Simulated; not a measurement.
## Where Li_Si puts its levels in the gap of SiC (P6_3mc)

Wanted: the transition levels of a substitutional impurity in SiC (P6_3mc), from a cell of 108 host atoms with 1 Si taken out and 1 Li put in.

Program: an electronic-structure code. Level of theory: place-levels on r2SCAN runs: charge-transition levels and formation energies with image-charge correction and potential alignment at the atomic sites; PAW set soft_1. Results are calculated unless marked as measured.

**Measured values to reproduce.**

“Charge spill-out and work function of few-layer graphene on SiC(0001)” (2018, arxiv:1806.04908) quotes from earlier work for SiC, 6H (bulk crystal, literature): band gap (indirect gap, experimental literature value) 3.03 eV [Literature value cited in passing in the theory part; temperature and measurement method …].

### 1. Starting point

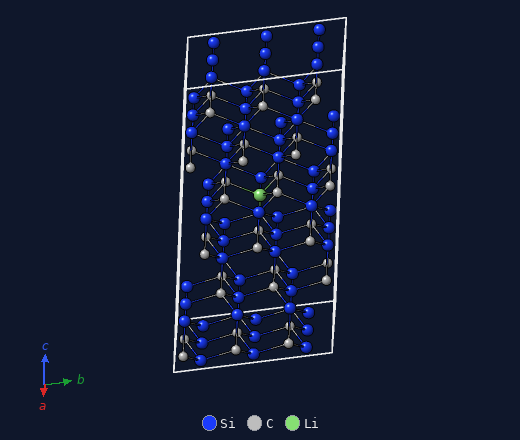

The starting structure, seen slightly off an axis (silicon blue, carbon light grey, lithium green). Some periodic images of atoms are drawn too.

The cell holds 108 atoms: 53 Si, 54 C and 1 Li. Cell: a = 9.236 Å, b = 9.236 Å, c = 15.108 Å, α = 90.0°, β = 90.0°, γ = 120.0°. It derives from SiC (space group P6_3mc). Nearest the centre at fractional (0.667, 0.667, 0.500): Li101 at 0.00 Å, C71 at 1.89 Å, C107 at 1.89 Å, C59 at 1.89 Å, C104 at 1.89 Å, Si77 at 3.08 Å, Si53 at 3.08 Å, Si5 at 3.08 Å.

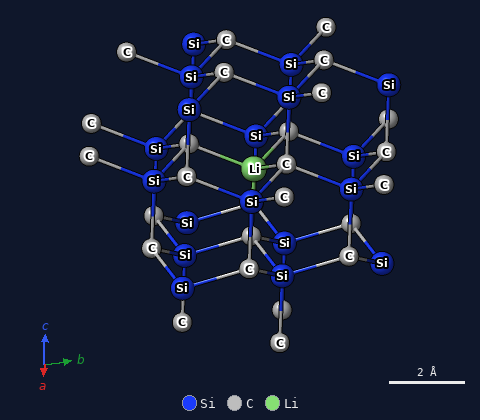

The atoms within 5 Å of the centre.

The host's dielectric constants go in as inputs: (7.09, 7.09, 7.35) for the electrons alone, (10.43, 10.43, 10.95) with the ions, computed on the host (DFPT, PBEsol, on the r2SCAN cell), and a cell off the functional's own equilibrium shifts the ionic part.

The cell's shortest repeat is 9.2 Å.

### 2. The runs of each charge state

Levels follow from differences of total energies between charge states, each relaxed by itself.

Random displacements of about 0.05 Å break the site symmetry at the start, so that the relaxation can reach a distorted minimum if there is one. Forces are taken at one point at (¼, ¼, ¼). The cell holds 2 electrons more than the neutral one, with a uniform background that keeps it neutral on the whole. The electron count is odd, so at least one spin is unpaired; this run locks the moment at 1 μB.

The sampling was tested on the host first: at the k-points planned (1x1x1 shifted 0.25 0.25 0.25) its energy lies -0.041 eV an atom from the dense-mesh value, a large miss, so this sampling is coarse for the host.

One of the inputs; charge, spin and start change from state to state.

File qm2_M1.relax/input.yaml:

```yaml
crystal:
  lattice:
    - [9.23599493, 0.0, 0.0]
    - [-4.61799746, 7.99860624, 0.0]
    - [0.0, 0.0, 15.1078644]
  atoms:
    - { symbol: Si, position: [0.11111111, 0.22222222, 0.8329854] }
    - { symbol: Si, position: [0.22222222, 0.11111111, 0.3329854] }
[... 2 atom lines left out ...]
    - { symbol: Si, position: [0.0, 0.0, 0.49972248] }
[... 17 atom lines left out ...]
    - { symbol: C, position: [0.22222222, 0.44444444, 0.54152848] }
[... 5 atom lines left out ...]
    - { symbol: Si, position: [0.0, 0.66666667, 0.49972248] }
[... 20 atom lines left out ...]
    - { symbol: Si, position: [0.55555556, 0.44444444, 0.3329854] }
    - { symbol: Si, position: [0.55555556, 0.44444444, 0.66650102] }
[... 1 atom line left out ...]
    - { symbol: Si, position: [0.33333333, 0.33333333, 0.49972248] }
[... 5 atom lines left out ...]
    - { symbol: C, position: [0.55555556, 0.44444444, 0.54152848] }
[... 2 atom lines left out ...]
    - { symbol: Si, position: [0.55555556, 0.77777778, 0.3329854] }
    - { symbol: Si, position: [0.55555556, 0.77777778, 0.66650102] }
[... 1 atom line left out ...]
    - { symbol: Si, position: [0.33333333, 0.66666667, 0.49972248] }
[... 5 atom lines left out ...]
    - { symbol: C, position: [0.55555556, 0.77777778, 0.54152848] }
[... 5 atom lines left out ...]
    - { symbol: Si, position: [0.66666667, 0.0, 0.49972248] }
[... 5 atom lines left out ...]
    - { symbol: C, position: [0.88888889, 0.11111111, 0.54152848] }
[... 5 atom lines left out ...]
    - { symbol: Si, position: [0.66666667, 0.33333333, 0.49972248] }
[... 5 atom lines left out ...]
    - { symbol: C, position: [0.88888889, 0.44444444, 0.54152848] }
[... 2 atom lines left out ...]
    - { symbol: Si, position: [0.88888889, 0.77777778, 0.3329854] }
    - { symbol: Si, position: [0.88888889, 0.77777778, 0.66650102] }
[... 1 atom line left out ...]
    - { symbol: Li, position: [0.66666667, 0.66666667, 0.49972248] }
[... 2 atom lines left out ...]
    - { symbol: C, position: [0.66666667, 0.66666667, 0.37436694] }
[... 2 atom lines left out ...]
    - { symbol: C, position: [0.88888889, 0.77777778, 0.54152848] }
    - { symbol: C, position: [0.77777778, 0.88888889, 0.04152848] }
  host:
    repeats: [3, 3, 1]
    atoms:
      - { symbol: Si, position: [0.33333333, 0.66666667, 0.8329854] }
      - { symbol: Si, position: [0.66666667, 0.33333333, 0.3329854] }
      # ... 10 more atoms of the perfect host
total_charge: -2
basis:
  ecutwfc: 500
  xc_grid: 2
hamiltonian:
  xc: r2scan
  pseudopotentials: { kind: paw, paw: { folder: soft_1 } }
kpoints:
  mp_grid: { grid: [1, 1, 1], shift: [0.25, 0.25, 0.25] }
magnetization:
  spin_polarized: true
  initial_magnetization: 1
  spin_locking: { lock_magnetization: hard }
scf:
  occupations: { method: fixed }
  max_iter: 60
output:
  forces: true
  charged_corrections:
    epsilon: [7.09, 7.09, 7.35]
    static_epsilon: [10.43, 10.43, 10.95]
    defect_position: [0.666667, 0.666667, 0.499722]
relax:
  f_tol: 0.02
  max_steps: 80
  random_displacement: { amplitude: 0.05, seed: 141 }
checkpoint:
  write: "../qm2_M1.relax.run"
  compress: false
  write_wavefunctions: true
  write_every: 100000
```

On the command line:

```sh
> dft run input.yaml --threads 4 --pin off --max-ram 15073MiB --backend cpu --events-out ev --progress --plain --runs-dir out
```

Defect states can disperse in a cell of this size, so the energy is taken again at a 2×2×2 shifted mesh, on the relaxed structure.

The run of this state that the levels use, under r2SCAN:

File qm2_M1.point/input.yaml:

```yaml
crystal:
  checkpoint: "../qm2_M1.relax.run"
  host: checkpoint
total_charge: -2
basis:
  ecutwfc: 500
  xc_grid: 2
hamiltonian:
  xc: r2scan
  pseudopotentials: { kind: paw, paw: { folder: soft_1 } }
kpoints:
  mp_grid: { grid: [2, 2, 2], shift: [0.5, 0.5, 0.5] }
magnetization:
  spin_polarized: true
  initial_magnetization: 1
  spin_locking: { lock_magnetization: hard }
scf:
  occupations: { method: fermi_dirac, width: 0.01 }
  max_iter: 60
output:
  forces: true
  eigenvalues: true
  charged_corrections:
    epsilon: [7.09, 7.09, 7.35]
    static_epsilon: [10.43, 10.43, 10.95]
    defect_position: [0.666667, 0.666667, 0.499722]
  eigenstates: { localisation: true }
  populations: true
  efg: {}
  band_densities: [{ bands: [v1, v1] }, { bands: [c1, c1] }]
  write_density: true
  write_potential: true
  volumetric_format: npy
checkpoint:
  read: "../qm2_M1.relax.run"
  write: "../qm2_M1.point.run"
  compress: false
  write_wavefunctions: false
  write_every: 100000
```

Relaxations under r2SCAN at one point at (¼, ¼, ¼); times on 4 threads of Arm Neoverse V1, shared host:

```
charge  moment (μB)  occupations    outcome  steps  largest displacement against the far atoms (Å)     time
    −2            1        fixed  converged      6                                            0.20  9.8 min
    −1            0        fixed  converged      6                                            0.21  5.1 min
    −1            2        fixed  converged      8                                            0.20   12 min
     0            1        fixed  converged      7                                            0.24  9.6 min
     0            3        fixed  converged      8                                            0.21   11 min
    +1            0        fixed  converged      7                                            0.26  4.5 min
    +1            2        fixed  converged      7                                            0.23   11 min
```

Single points under r2SCAN at a 2×2×2 shifted mesh; times on 4 threads of Arm Neoverse V1, shared host:

```
charge  moment (μB)  occupations    outcome     time
    −2            1  fermi-dirac  converged  9.3 min
    −1            0  fermi-dirac  converged    4 min
    −1            2  fermi-dirac  converged   12 min
     0            1  fermi-dirac  converged  8.9 min
     0            3  fermi-dirac  converged  8.2 min
    +1            0  fermi-dirac  converged    4 min
    +1            2  fermi-dirac  converged    9 min
```

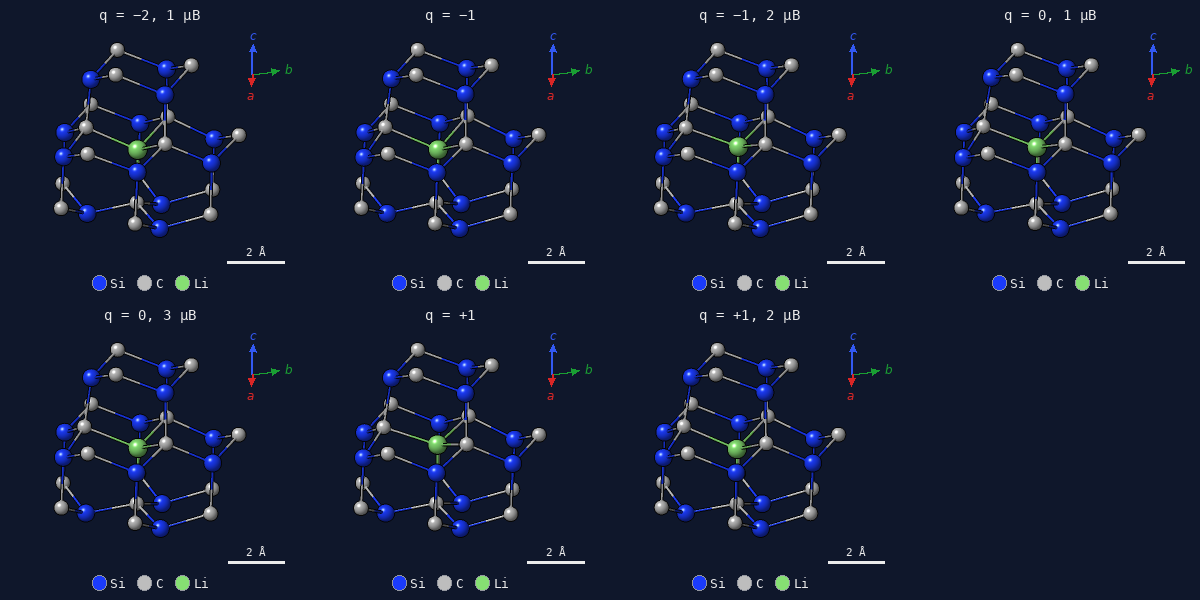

The structures near the centre after relaxation with r2SCAN, by charge.

Distances (Å) from Li101 to the nearest atoms after relaxation with r2SCAN:

```
charge  moment (μB)      1.      2.      3.      4.       5.       6.
    −2            1  C 1.98  C 2.00  C 2.01  C 2.14  Si 2.99  Si 2.99
    −1            0  C 1.97  C 2.07  C 2.08  C 2.11  Si 3.00  Si 3.01
    −1            2  C 1.99  C 2.00  C 2.08  C 2.13  Si 3.01  Si 3.01
     0            1  C 2.03  C 2.07  C 2.10  C 2.11  Si 3.03  Si 3.04
     0            3  C 2.07  C 2.07  C 2.07  C 2.09  Si 3.04  Si 3.04
    +1            0  C 2.02  C 2.03  C 2.18  C 2.20  Si 2.96  Si 2.96
    +1            2  C 2.08  C 2.08  C 2.08  C 2.20  Si 3.00  Si 3.00
```

(Part 1 of 2 ends here.)

[Logs are printed without paths, hosts, clocks, repeated set-up lines and the standing remarks that a program may print on its own settings, such as how far it seeks lower states.]

[Hosts, paths, dates, database ids (printed as entryN), source tags and the programs' standing remarks are cut or masked in the printed files.]

[Where a table of states has a column of steps, it counts the stored structures, which are thinned; the runs took as many ionic steps or more.]

[A defect's name tells the site on which it was built; relaxed atoms can leave that site.]

[For some hosts the program warned that the k-mesh of the response run may be too coarse for force constants and the static dielectric constant; such warnings are not shown here.]
